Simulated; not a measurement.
# Si3N4 (P6_3/m): B_N, q = 0, part 2 of 2

Wanted: the geometry of B_N at charge 0 in Si3N4 (P6_3/m), and the states that it brings. We take a cell of 126 host atoms with 1 N taken out and 1 B put in.

Plane-wave PAW DFT, PBEsol; relaxation and single points of a defect supercell.

So far: Set-up; Relaxing the atoms, PBEsol.

## (2) Relaxing the atoms, PBEsol (continued)

Level of this step: plane-wave PAW DFT, PBEsol; relaxation of all atoms of a defect supercell; PAW set soft_1.

The steps of the relaxation:

```csv
step,energy less that of the first step (eV),largest force component (eV/Å)
1,0.0000,4.8170
2,-3.6829,2.4741
3,-5.5673,0.4823
4,-5.5584,0.9109
5,-5.6212,0.0827
6,-5.6237,0.0327
7,-5.6217,0.1479
8,-5.6244,0.0240
9,-5.6244,0.0130
```

Relaxation steps 4, 7 were tried and not accepted.

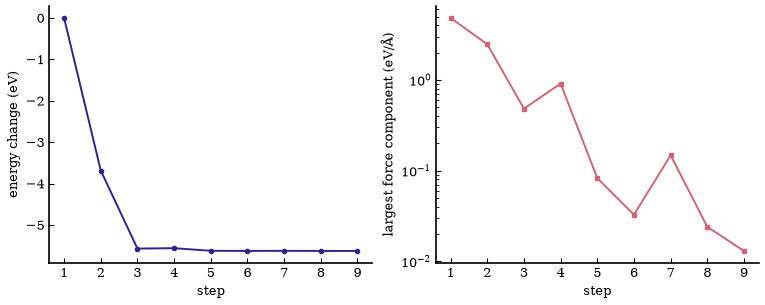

Energy and largest force along the relaxation.

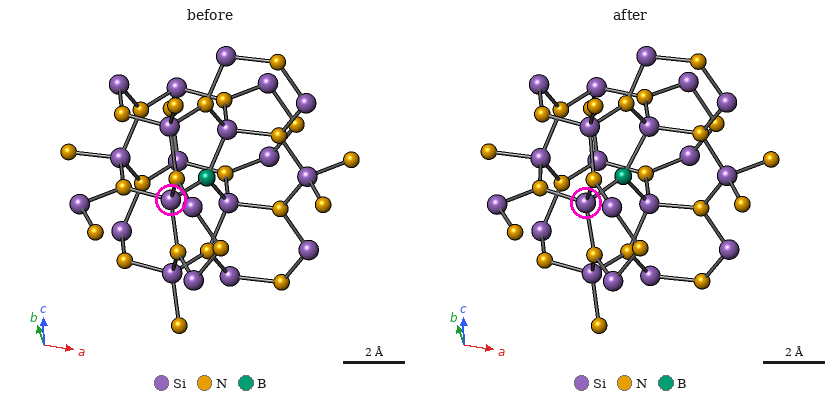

Before and after: the atoms that start within 5 Å of the centre. Si56, which moves most, is ringed if it is among them.

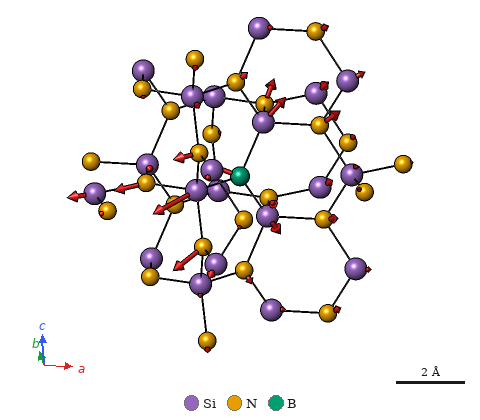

Displacements in the relaxation from the typed sites near the centre, exaggerated, the mean shift taken out; the longest in the cell stands for 0.20 Å.

The atoms that moved most (Å, from the sites as typed, ahead of the random displacement, the mean shift of all atoms taken out):

```csv
atom,dx,dy,dz,length
Si56,-0.022,-0.193,-0.057,0.203
N74,-0.005,-0.141,-0.065,0.155
N62,-0.049,-0.109,-0.017,0.121
Si101,-0.001,0.100,0.068,0.121
B83,-0.076,-0.076,0.042,0.116
N108,-0.031,0.068,0.071,0.103
N116,-0.017,-0.100,-0.007,0.101
N123,0.003,0.089,0.034,0.095
```

The largest force component ends at 0.0130 eV/Å, within the tolerance of 0.02 eV/Å. The energy fell by 5.62 eV, counted from the randomly displaced start.

Neighbours of B83 at the end:

```csv
atom,distance (Å)
Si101,1.863
Si56,1.866
Si59,1.896
N62,2.796
N116,2.832
N125,2.899
N66,2.937
N108,2.947
N74,2.948
N123,2.969
N81,2.969
Si44,2.971
N41,2.986
```

## (3) Levels and charges at this geometry

Defect states can disperse in a cell of this size, so the energy is taken again at a 2×2×2 shifted mesh, on the relaxed structure. This run also reports how far each state near the gap is spread, and the spin density at the nuclei.

The sampling is now a 2×2×2 shifted mesh.

The input, q0_M2.point/input.yaml:

```yaml
crystal:
  checkpoint: "../q0_M2.relax.run"
  host: checkpoint
basis:
  ecutwfc: 420
  xc_grid: 2
hamiltonian:
  xc: pbesol
  pseudopotentials: { kind: paw, paw: { folder: soft_1 }, xc_functional: pbe }
kpoints:
  mp_grid: { grid: [2, 2, 2], shift: [0.5, 0.5, 0.5] }
magnetization:
  spin_polarized: true
  initial_magnetization: 2
  spin_locking: { lock_magnetization: hard }
scf:
  occupations: { method: fermi_dirac, width: 0.01 }
  max_iter: 80
output:
  forces: true
  eigenvalues: true
  charged_corrections:
    epsilon: [4.29, 4.29, 4.37]
    static_epsilon: [8.29, 8.29, 8.25]
    defect_position: [0.576408, 0.453208, 0.583333]
  eigenstates: { localisation: true }
  populations: true
  efg: {}
  band_densities: [{ bands: [v1, v1] }, { bands: [c1, c1] }]
  write_density: true
  write_potential: true
  volumetric_format: npy
checkpoint:
  read: "../q0_M2.relax.run"
  write: "../q0_M2.point.run"
  compress: false
  write_wavefunctions: false
  write_every: 100000
```

Command:

```console
dft run input.yaml --threads 4 --pin off --max-ram 15073MiB --backend cpu --events-out ev --progress --plain --runs-dir out
```

Numbers of over 12 decimals in the logs are rounded to 6 here.

The log of the run:

```text
[...]
crystal.checkpoint: the structure is that of <dir>, a `relax` run, at its step 9: its result, under pbesol at a charge of 0 e; 126 atoms read, 0 with a starting moment; crystal.structure_sha256 for this input is
[...]
Crystal: 126 atoms, lattice volume = 1318.628 Å³
Basis set: ecut = 420 eV, 25805 PW (Γ), exchange–correlation on 180×180×120 points (8 copies of the dense FFT grid, shifted against one another)
Bands: 414, of which v1, the nominal top of the filled ones, is band 287 counted from 1 (286 counted from 0)
Symmetry: 1 space group operations
[...]
k-points: 4 of 8 (time reversal used)
[...]
Stability of the state it starts from, as read at its close in the collinear treatment: not read negative (Ritz values of 1 − χ₀K, real part plus size of imaginary part, from 0.86 to 1.4, by its mixing steps under no symmetry); [...]
Starting moments: Σ|m| = 2 μB on 126 of 126 sites; this step starts from the density that it was given
[...]
iter 1 solved again at ethr=2.07e-7 eV; its pass at ethr=3.10e-3 eV (dr2=1.19e-3 eV) is discarded
[...]
SCF iter   7: F=-60731.925730 eV  HF=-60731.925730 eV  |F-HF|=6.33e-10  |Δ(HF+E_count)|=   1.90e-8  Δρ=3.75e-7 (↑3.10e-7 ↓3.75e-7)  dr2=6.28e-9  dr2_m=2.24e-10  M=2.000 μB ∫|m|=2.070 μB  ethr=5.97e-12  ⟨swp⟩=8.4  Hψ=16915  notcnv=0
SCF 1 converged in 7 iterations: F = -60731.925730 eV  dr2 = 6.28e-9
[...]
SCF converged after 7 iterations
[...]
Magnetization: 2.0000 μB (288.0000 up, 286.0000 down)
Absolute magnetization: 2.0718 μB (∫|ρ↑−ρ↓|, with the PAW one-centre terms)
[...]
Per-site moments (μB) at R_I (Å): [(0.000113727, 0.714292), (0.000396345, 0.714019), (-2.158759772728948e-6, 0.715130), [... 123 left out ...]
Free energy (F): -60731.925730 eV
[...]
Internal energy: -60731.925730 eV  (E = F + TS)
E sigma→0 (E₀):  -60731.925730 eV
Entropy (-TS):   -0.000000 eV (-0.000 meV/atom)
Fermi energy:    8.839784 (↑ 11.009955, ↓ 8.168335) eV
[...]
--- Forces (eV/Å), atoms counted from 1 ---
  atom   1  Si     0.00484172    -0.00696129     0.00923547
  atom   2  Si     0.00324867     0.00242081     0.00357944
  [... 38 atoms left out ...]
  atom  41  N     -0.00158125    -0.00325586    -0.00583175
  [... 14 atoms left out ...]
  atom  56  Si    -0.00823125     0.04802378     0.01569319
  [... 2 atoms left out ...]
  atom  59  Si     0.00699825     0.00649245     0.03933697
  [... 2 atoms left out ...]
  atom  62  N     -0.00801675    -0.02579531    -0.00320519
  [... 3 atoms left out ...]
  atom  66  N     -0.01274714     0.01249238    -0.00269832
  [... 14 atoms left out ...]
  atom  81  N      0.00860902     0.00570708    -0.00990365
  [... 1 atom left out ...]
  atom  83  B      0.00247270    -0.02451027    -0.02011335
  [... 17 atoms left out ...]
  atom 101  Si     0.00101084     0.00303689    -0.01836800
  [... 14 atoms left out ...]
  atom 116  N      0.01215691    -0.02121850     0.01557626
  [... 6 atoms left out ...]
  atom 123  N      0.00269613     0.00045301     0.00181006
  [... 3 atoms left out ...]
  max |Σ_I F_I| component: 1.03e-5 eV/Å
--- PAW observables at the nuclei: V_zz in 10²¹ V/m², potentials from the cell's mean, atoms counted from 1 ---
  [... 80 lines on atoms farther from the defect left out ...]
  atom  41  N  V_zz =    -4.535469   η = 0.1967   by run symmetry: allowed
            electrostatic potential = -515.590378 V   contact ρ = 1403.840179 e/Å³   contact ρ_s (e/Å³): all electrons +0.093133, valence +0.132789
  [... 28 lines on atoms farther from the defect left out ...]
  atom  56  Si V_zz =    -3.181708   η = 0.4531   by run symmetry: allowed
[...]
atom  59  Si V_zz =    -1.869522   η = 0.5626   by run symmetry: allowed
[...]
atom  62  N  V_zz =    -4.056139   η = 0.3441   by run symmetry: allowed
[...]
atom  66  N  V_zz =    -2.962560   η = 0.0482   by run symmetry: allowed
[...]
atom  81  N  V_zz =    -4.378646   η = 0.1074   by run symmetry: allowed
[...]
atom  83  B  V_zz =    -2.133298   η = 0.2860   by run symmetry: allowed
[...]
atom 101  Si V_zz =    -4.284182   η = 0.2691   by run symmetry: allowed
[...]
atom 116  N  V_zz =    -3.788614   η = 0.2609   by run symmetry: allowed
[...]
atom 123  N  V_zz =    -4.503539   η = 0.2030   by run symmetry: allowed
[...]
--- Band table (eV; the first three rows and the last of 8) ---
[...]
[... further k-points left out ...]
--- Löwdin populations: 126 sites ---
  site symbol       q [e]    m [muB]
     0     Si      2.6416    -0.0001
     1     Si      2.6449     0.0017
  [... 38 atoms left out ...]
    40      N      5.8872     0.0390
  [... 14 atoms left out ...]
    55     Si      2.7918     0.0135
  [... 2 atoms left out ...]
    58     Si      2.7759     0.0764
  [... 2 atoms left out ...]
    61      N      5.8937     0.0435
  [... 3 atoms left out ...]
    65      N      5.8514     0.1556
  [... 14 atoms left out ...]
    80      N      5.8777     0.0652
  [... 1 atom left out ...]
    82      B      3.8422     1.0727
  [... 17 atoms left out ...]
   100     Si      2.7960     0.0255
  [... 14 atoms left out ...]
   115      N      5.8604     0.1005
  [... 6 atoms left out ...]
   122      N      5.8904     0.0308
  [... 3 atoms left out ...]
  spilling = 0.014068 (of n_electrons = 574.000000)
--- Band densities, each state counted as filled ---
  window                                       electrons  max residual (eV)  cut levels
  bands: [v1, v1]                    1.000000 + 1.000000             2.9e-4           0
  bands: [c1, c1]                    1.000000 + 1.000000             2.7e-4           0
```

Wall time 9.2 min (4 threads of Arm Neoverse V1, shared host); peak memory 9.9 GiB.

In the SCF lines HF is the Harris–Foulkes energy and dr2 the Hartree energy of the density residual, in eV; the loop may stop once dr2 is under the threshold and the program's other checks hold. Hψ counts applications of the Hamiltonian.

Under PBEsol at a 2×2×2 shifted mesh the largest force component on this structure is 0.05 eV/Å.

States next to the filling edge at the first k-point, on the run's own zero (eigenstates.tsv). The participation number counts the atoms that a state is spread over, of 126; bands count from 0.

```csv
spin,band,energy (eV),occupation,participation,largest share on,share
down,280,7.585,1.00,66.7,N24,0.03
down,281,7.675,1.00,21.6,N20,0.13
down,282,7.722,1.00,30.3,N61,0.07
down,283,7.787,1.00,71.2,N22,0.03
down,284,7.841,1.00,49.9,N62,0.05
down,285,8.022,1.00,14.7,B83,0.19
down,286,8.308,0.00,9.0,B83,0.27
down,287,10.570,0.00,3.8,B83,0.50
down,288,12.659,0.00,112.6,Si5,0.02
down,289,12.692,0.00,109.0,Si11,0.02
down,290,12.719,0.00,108.5,Si96,0.02
up,282,7.678,1.00,41.9,N63,0.06
up,283,7.750,1.00,50.7,N65,0.05
up,284,7.800,1.00,40.6,N22,0.06
up,285,7.839,1.00,39.7,B83,0.08
up,286,7.897,1.00,36.9,N108,0.08
up,287,9.373,1.00,3.4,B83,0.53
up,288,12.648,0.00,111.2,Si5,0.02
up,289,12.681,0.00,110.5,Si11,0.02
up,290,12.706,0.00,107.6,Si96,0.02
up,291,12.936,0.00,89.5,Si15,0.02
up,292,12.969,0.00,89.3,Si5,0.03
```

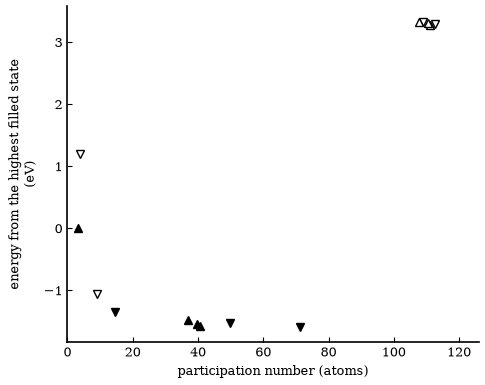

States next to the filling edge at the first k-point: energy against spread. Filled marks are occupied, open marks empty; triangles up and down are the spins.

Under PBEsol at the first k-point of a 2×2×2 shifted mesh, the highest filled state is spin up, spread over 3 of 126 atoms, and the lowest empty one, 1.06 eV below it, is spin down, spread over 9 of 126 atoms.

Löwdin populations of the atoms near the centre, and their excess over far atoms of the same element, which can also hold differences between inequivalent host sites (the log counts sites from 0):

```csv
atom,distance from the centre (Å),electrons,excess
B83,0.12,3.842,-
Si59,1.82,2.776,0.133
Si101,1.85,2.796,0.153
Si56,1.93,2.792,0.149
N81,2.86,5.878,-0.027
N116,2.89,5.860,-0.044
N66,2.90,5.851,-0.053
N123,2.90,5.890,-0.014
```

The largest moments in the atoms' spheres: B83 0.41, N66 0.10, N116 0.07, N81 0.04, N108 0.04, Si59 0.03 μB.

Contact couplings A = (2/3) μ0 ge μB gN μN ρs / (2S h), for each element's most abundant magnetic isotope:

```csv
atom,isotope,distance from the centre (Å),contact spin density (e/Å³),A (MHz)
Si59,29Si,1.82,0.815,-53.6
B83,11B,0.12,0.142,15.1
Si52,29Si,4.52,0.124,-8.2
Si101,29Si,1.85,-0.111,7.3
Si56,29Si,1.93,-0.0893,5.9
N81,14N,2.86,0.203,4.9
Si12,29Si,4.43,0.0644,-4.2
N66,14N,2.90,0.166,4.0
N116,14N,2.89,0.160,3.8
N62,14N,2.90,0.147,3.5
```

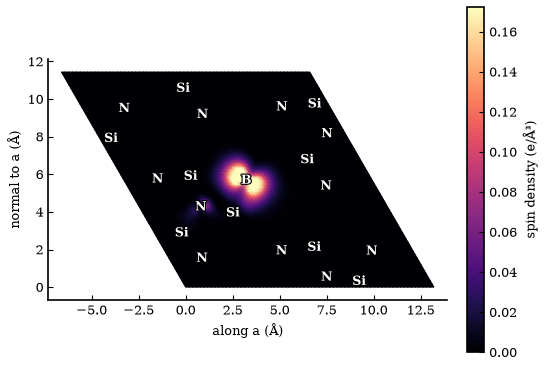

Spin density in the ab plane at fractional z = 0.583, through the centre, with atoms of Si and N and B within 0.45 Å of it.

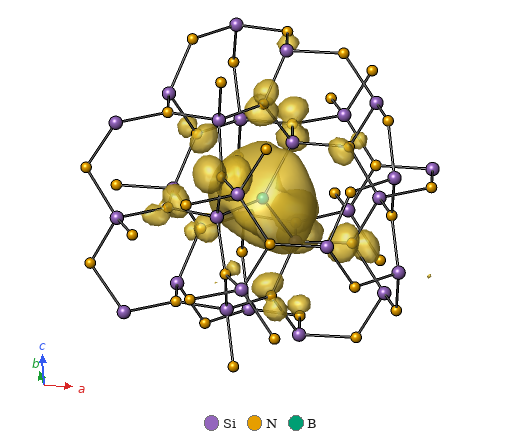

Surface of spin density = 0.018 e/Å³, which holds about 70 % of the integral of its size. Atoms within 5.5 Å of the centre are drawn.

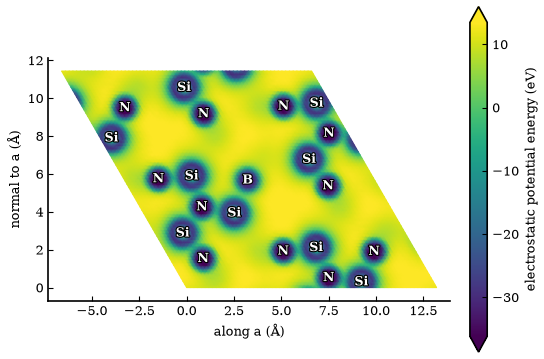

Electrostatic potential energy in the ab plane at fractional z = 0.583, through the centre, with atoms of Si and N and B within 0.45 Å of it. With pseudopotentials it is smooth inside the atoms' cores, unlike the true potential.

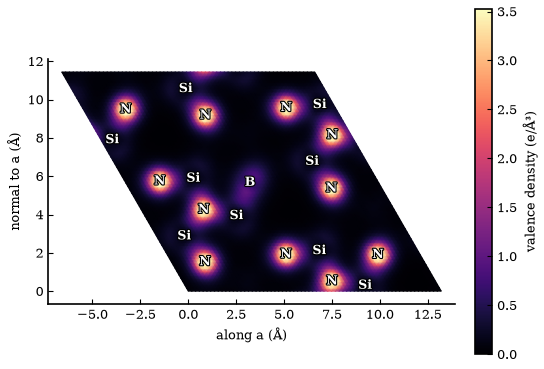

Valence density in the ab plane at fractional z = 0.583, through the centre, with atoms of Si and N and B within 0.45 Å of it. It is the smooth field of the valence electrons, not physical close to the nuclei.

From the caveats of place-levels on the PBEsol run of this state at a 2×2×2 shifted mesh, each cut to its opening words:

- charge 0 (2 μB): its moments are held at its close (magnetization.spin_locking), by a field of 0.533 eV a Bohr magneton, and its energy and levels are of the state that this [...]

## (4) What came out

| Item | Value |
| --- | --- |
| charge | 0 |
| total moment | 2.00 μB, locked in the input |
| energy over the lowest state of this charge, uncorrected | 1.37 eV |
| energy gained in the first finished relaxation of this state as set up | 5.62 eV, from the randomly displaced start |
| largest displacement from the ideal sites | 0.20 Å |
| neighbours of B83 | Si 1.86, Si 1.87, Si 1.90, N 2.80, N 2.83, N 2.90, N 2.94, N 2.95, N 2.95 Å |
| move of B83 off its site | 0.12 Å |
| highest filled state at the first k-point | spin up, spread over 3 of 126 atoms |
| lowest empty state at the first k-point | 1.06 eV below it, spin down, spread over 9 of 126 atoms |
| largest contact hyperfine coupling | -54 MHz (29Si, Si59) |

At charge 0 the cell relaxes by 5.62 eV from its start (a figure that depends in part on that start) in its first finished relaxation; after the last one (PBEsol) atoms stand up to 0.20 Å from the ideal sites; at the first k-point the highest filled state is spread over 3 of 126 atoms and the lowest empty one lies 1.06 eV below it. place-levels (PBEsol) holds charge 0 at 0 μB (lowest) and 2 μB (1.37 eV over the lowest), and puts (+1/0) at 0.00 eV (with band filling) and (0/−1) at 1.75 eV above the valence top, with a gap of 4.19 eV. Another run of this charge, with another spin or start, lies 1.37 eV lower under PBEsol at a 2×2×2 shifted mesh, so this is not the ground state. The energy fell by 5.624 eV from the randomly displaced start; against the sites as typed, Si56 ends farthest off, by 0.20 Å, once the mean shift is taken out. Limits: the images are only 8.7 Å apart; PBEsol makes the gap too small and tends to spread out bound carriers.

[Logs are printed without paths, hosts, clocks, repeated set-up lines and the standing remarks that a program may print on its own settings, such as how far it seeks lower states.]

[Hosts, paths, dates, database ids (printed as entryN), source tags and the programs' standing remarks are cut or masked in the printed files.]

[A defect's name tells the site on which it was built; relaxed atoms can leave that site.]

[For some hosts the program warned that the k-mesh of the response run may be too coarse for force constants and the static dielectric constant; such warnings are not shown here.]
